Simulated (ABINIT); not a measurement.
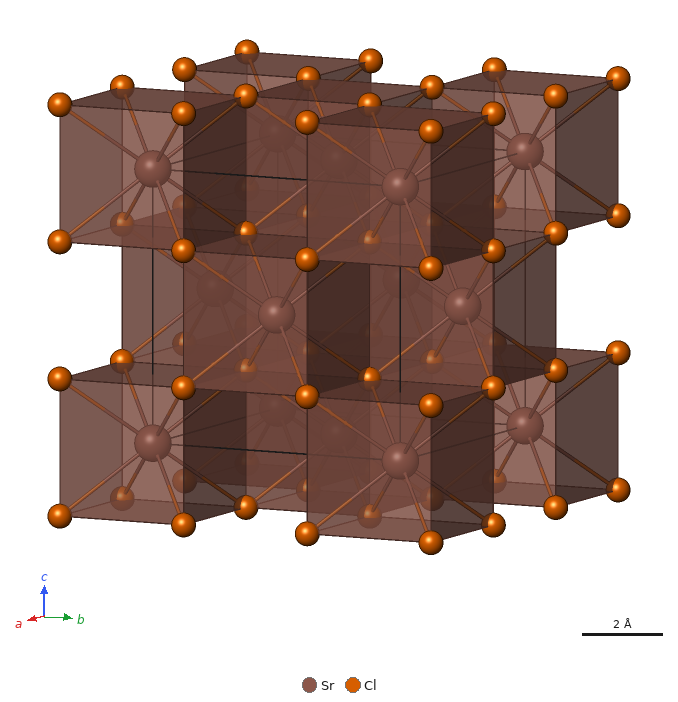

Figure 1. The structure (polyhedral view of the cell 4 times as large as that of the calculation, set on its symmetry axes, seen at an oblique angle; polyhedra are completed across the faces of the cell).

# G0W0 calculation of SrCl$_{2}$ (part 1 of 3)

The run: G0W0 calculation of SrCl$_{2}$ (Fm-3m, 3 atoms in the cell). Method and program: Kohn-Sham DFT of a periodic cell, PBE, SPMS NC PBE v1.0, G0W0, no spin polarisation (ABINIT 10.8.3).

The structure derives from an entry of the Crystallography Open Database.

Input
```
ndtset 4

pp_dirpath "./"
pseudos "38_Sr_10_2.3_2.5_pbe_n_v1.0.psp8, 17_Cl_7_1.9_1.9_pbe_n_v1.0.psp8"

acell 4.9332718803 4.9332718803 4.9332718803 Angstrom
rprim
     0.0000000000     0.7071067812     0.7071067812
     0.7071067812     0.0000000000     0.7071067812
     0.7071067812     0.7071067812     0.0000000000
ntypat 2
znucl 38 17
natom 3
typat 1 2 2
xred
            0.0            0.0            0.0
            3/4            3/4            3/4
            1/4            1/4            1/4

ecut 489.804952 eV

kptopt 1
ngkpt 4 4 4
nshiftk 1
shiftk 0.0 0.0 0.0
istwfk *1

ixc 11

occopt 1

nstep 80
diemac 6.0

iomode 3
prteig 0
prtebands 0

nband1 12
tolvrs1 1.0e-12
prtden1 1
prtwf1 0

iscf2 -2
getden2 1
nband2 132
nbdbuf2 12
tolwfr2 1.0e-12
nstep2 120
prtden2 0

optdriver3 3
getwfk3 2
nband3 120
ecuteps3 6.0
ecutwfn3 16.0
inclvkb3 2
ppmodel3 1

optdriver4 4
getwfk4 2
nband4 120
ecuteps4 6.0
ecutsigx4 18.0
ecutwfn4 18.0
symsigma4 1
getscr4 3
ppmodel4 1
gw_qprange4 0
```

Machine: 4 threads of Arm Neoverse V2, 24 GiB of memory available, shared host.

Run as:
```bash
mpirun --bind-to none -np 4 abinit run.abi > log 2>&1
```

What the program printed
```
.Version 10.8.3 of ABINIT
 DATASET    1 : space group Fm -3 m (#225); Bravais cF (face-center cubic)
================================================================================
 Values of the parameters that define the memory need for DATASET  1.
     intxc =       0    ionmov =       0      iscf =       7    lmnmax =       6
     lnmax =       6     mgfft =      36  mpssoang =       3    mqgrid =    3001
     natom =       3  nloc_mem =       1    nspden =       1   nspinor =       1
    nsppol =       1      nsym =      48    n1xccc =    2501    ntypat =       2
    occopt =       1   xclevel =       2
       mpw =        2120          nfft =       46656          nkpt =           8
================================================================================
================================================================================

 DATASET    2 : space group Fm -3 m (#225); Bravais cF (face-center cubic)
================================================================================
 Values of the parameters that define the memory need for DATASET  2.
     intxc =       0    ionmov =       0      iscf =      -2    lmnmax =       6
     lnmax =       6     mgfft =      36  mpssoang =       3    mqgrid =    3001
     natom =       3  nloc_mem =       1    nspden =       1   nspinor =       1
    nsppol =       1      nsym =      48    n1xccc =    2501    ntypat =       2
    occopt =       1   xclevel =       2
       mpw =        2120          nfft =       46656          nkpt =           8
================================================================================
================================================================================

 DATASET    3 : space group Fm -3 m (#225); Bravais cF (face-center cubic)
================================================================================
 Values of the parameters that define the memory need for DATASET  3.
     intxc =       0    ionmov =       0      iscf =       7    lmnmax =       6
     lnmax =       6     mgfft =      36  mpssoang =       3    mqgrid =    3001
     natom =       3  nloc_mem =       1    nspden =       1   nspinor =       1
    nsppol =       1      nsym =      48    n1xccc =    2501    ntypat =       2
    occopt =       1   xclevel =       2
       mpw =        1807          nfft =       46656          nkpt =           8
================================================================================
================================================================================

 DATASET    4 : space group Fm -3 m (#225); Bravais cF (face-center cubic)
================================================================================
 Values of the parameters that define the memory need for DATASET  4.
     intxc =       0    ionmov =       0      iscf =       7    lmnmax =       6
     lnmax =       6     mgfft =      36  mpssoang =       3    mqgrid =    3001
     natom =       3  nloc_mem =       1    nspden =       1   nspinor =       1
    nsppol =       1      nsym =      48    n1xccc =    2501    ntypat =       2
    occopt =       1   xclevel =       2
       mpw =        2120          nfft =       46656          nkpt =           8
================================================================================
================================================================================

--------------------------------------------------------------------------------
------------- Echo of variables that govern the present computation ------------
--------------------------------------------------------------------------------
 -outvars: echo values of preprocessed input variables --------
            acell      9.3225327584E+00  9.3225327584E+00  9.3225327584E+00 Bohr
              amu      8.76200000E+01  3.54527000E+01
           diemac      6.00000000E+00
             ecut1     1.80000000E+01 Hartree
             ecut2     1.80000000E+01 Hartree
             ecut3     1.60000000E+01 Hartree
             ecut4     1.80000000E+01 Hartree
          ecuteps1     0.00000000E+00 Hartree
          ecuteps2     0.00000000E+00 Hartree
          ecuteps3     6.00000000E+00 Hartree
          ecuteps4     6.00000000E+00 Hartree
         ecutsigx1     0.00000000E+00 Hartree
         ecutsigx2     0.00000000E+00 Hartree
         ecutsigx3     0.00000000E+00 Hartree
         ecutsigx4     1.80000000E+01 Hartree
          ecutwfn1     0.00000000E+00 Hartree
          ecutwfn2     0.00000000E+00 Hartree
          ecutwfn3     1.60000000E+01 Hartree
          ecutwfn4     1.80000000E+01 Hartree
           getden1          0
           getden2          1
           getden3          0
           getden4          0
           getscr1          0
           getscr2          0
           getscr3          0
           getscr4          3
           getwfk1          0
           getwfk2          0
           getwfk3          2
           getwfk4          2
             iscf1          7
             iscf2         -2
             iscf3          7
             iscf4          7
              ixc          11
           jdtset        1    2    3    4
         kptrlatt        4    0    0      0    4    0      0    0    4
          kptrlen      3.72901310E+01
            natom           3
            nband1         12
            nband2        132
            nband3        120
            nband4        120
           nbdbuf1          0
           nbdbuf2         12
           nbdbuf3          0
           nbdbuf4          0
           ndtset           4
            ngfft          36      36      36
             nkpt           8
           npweps1          0
           npweps2          0
           npweps3        411
           npweps4        411
          npwsigx1          0
          npwsigx2          0
          npwsigx3          0
          npwsigx4       2085
            nstep1         80
            nstep2        120
            nstep3         80
            nstep4         80
             nsym          48
           ntypat           2
        optdriver1          0
        optdriver2          0
        optdriver3          3
        optdriver4          4
           prtden1          1
           prtden2          0
           prtden3          1
           prtden4          1
        prtebands           0
           prteig           0
            prtwf1          0
            prtwf2          1
            prtwf3          1
            prtwf4          1
            rprim      0.0000000000E+00  7.0710678120E-01  7.0710678120E-01
                       7.0710678120E-01  0.0000000000E+00  7.0710678120E-01
                       7.0710678120E-01  7.0710678120E-01  0.0000000000E+00
          spgroup         225
           tolvrs1     1.00000000E-12
           tolvrs2     0.00000000E+00
           tolvrs3     0.00000000E+00
           tolvrs4     0.00000000E+00
           tolwfr1     0.00000000E+00
           tolwfr2     1.00000000E-12
           tolwfr3     0.00000000E+00
           tolwfr4     0.00000000E+00
            typat      1  2  2
           xangst      0.0000000000E+00  0.0000000000E+00  0.0000000000E+00
                       5.2325250001E+00  5.2325250001E+00  5.2325250001E+00
                       1.7441750000E+00  1.7441750000E+00  1.7441750000E+00
            xcart      0.0000000000E+00  0.0000000000E+00  0.0000000000E+00
                       9.8880391971E+00  9.8880391971E+00  9.8880391971E+00
                       3.2960130657E+00  3.2960130657E+00  3.2960130657E+00
             xred      0.0000000000E+00  0.0000000000E+00  0.0000000000E+00
                       7.5000000000E-01  7.5000000000E-01  7.5000000000E-01
                       2.5000000000E-01  2.5000000000E-01  2.5000000000E-01
            znucl       38.00000   17.00000

================================================================================

 chkinp: Checking input parameters for consistency, jdtset=   1.

 chkinp: Checking input parameters for consistency, jdtset=   2.

 chkinp: Checking input parameters for consistency, jdtset=   3.

 chkinp: Checking input parameters for consistency, jdtset=   4.

================================================================================
== DATASET  1 ==================================================================

--- !DatasetInfo
iteration_state: {dtset: 1, }
dimensions: {natom: 3, nkpt: 8, mband: 12, nsppol: 1, nspinor: 1, nspden: 1, mpw: 2120, }
cutoff_energies: {ecut:  18.0, pawecutdg:  -1.0, }
electrons: {nelect:   2.40000000E+01, charge:   0.00000000E+00, occopt:   1.00000000E+00, tsmear:   1.00000000E-02, }
meta: {optdriver: 0, ionmov: 0, optcell: 0, iscf: 7, paral_kgb: 0, }
...

 Exchange-correlation functional for the present dataset will be:
  GGA: Perdew-Burke-Ernzerhof functional - ixc=11
  J.P.Perdew, K.Burke, M.Ernzerhof, PRL 77, 3865 (1996)

 Real(R)+Recip(G) space primitive vectors, cartesian coordinates (Bohr,Bohr^-1):
 R(1)=  0.0000000  6.5920261  6.5920261  G(1)= -0.0758492  0.0758492  0.0758492
 R(2)=  6.5920261  0.0000000  6.5920261  G(2)=  0.0758492 -0.0758492  0.0758492
 R(3)=  6.5920261  6.5920261  0.0000000  G(3)=  0.0758492  0.0758492 -0.0758492
 Unit cell volume ucvol=  5.7291047E+02 bohr^3
 Angles (23,13,12)=  6.00000000E+01  6.00000000E+01  6.00000000E+01 degrees

 getcut: wavevector=  0.0000  0.0000  0.0000  ngfft=  36  36  36
         ecut(hartree)=     18.000   => boxcut(ratio)=   2.02194

--- Pseudopotential description ------------------------------------------------
- pspini: atom type   1  psp file is ./38_Sr_10_2.3_2.5_pbe_n_v1.0.psp8
  38.00000  10.00000    220120                znucl, zion, pspdat
    8   11    2    4       600   0.00000      pspcod,pspxc,lmax,lloc,mmax,r2well
    5.99000000000000    6.00000000000000    0.00000000000000   rchrg,fchrg,qchrg
     nproj     2     2     2
     extension_switch     1

- pspini: atom type   2  psp file is ./17_Cl_7_1.9_1.9_pbe_n_v1.0.psp8
  17.00000   7.00000    220124                znucl, zion, pspdat
    8   11    2    4       600   0.00000      pspcod,pspxc,lmax,lloc,mmax,r2well
    5.99000000000000    8.00000000000000    0.00000000000000   rchrg,fchrg,qchrg
     nproj     2     2     2
     extension_switch     1

   1.53535537E+03                                ecore*ucvol(ha*bohr**3)
--------------------------------------------------------------------------------

================================================================================

--- !BeginCycle
iteration_state: {dtset: 1, }
solver: {iscf: 7, nstep: 80, nline: 4, wfoptalg: 0, }
tolerances: {tolvrs: 1.00E-12, }
...

     iter   Etot(hartree)      deltaE(h)  residm     vres2
 ETOT  1  -67.719921643033    -6.772E+01 1.472E-02 4.166E+01
 ETOT  2  -67.740588746220    -2.067E-02 6.219E-07 1.027E+01
 ETOT  3  -67.744521544130    -3.933E-03 4.336E-05 2.072E-01
 ETOT  4  -67.744543557729    -2.201E-05 6.590E-07 1.178E-02
 ETOT  5  -67.744544083444    -5.257E-07 1.046E-09 1.031E-03
 ETOT  6  -67.744544161172    -7.773E-08 4.661E-10 2.084E-05
 ETOT  7  -67.744544164739    -3.567E-09 1.549E-11 4.838E-07
 ETOT  8  -67.744544164821    -8.120E-11 3.620E-12 2.906E-09
 ETOT  9  -67.744544164823    -2.544E-12 6.712E-15 3.501E-11
 ETOT 10  -67.744544164821     1.961E-12 1.620E-16 7.099E-13

 At SCF step   10       vres2   =  7.10E-13 < tolvrs=  1.00E-12 =>converged.
```

Timing: the ABINIT run behind this (3 atoms in its input) took 64 s of wall time on 4 MPI ranks of Arm Neoverse V2. The machine was shared with other jobs.
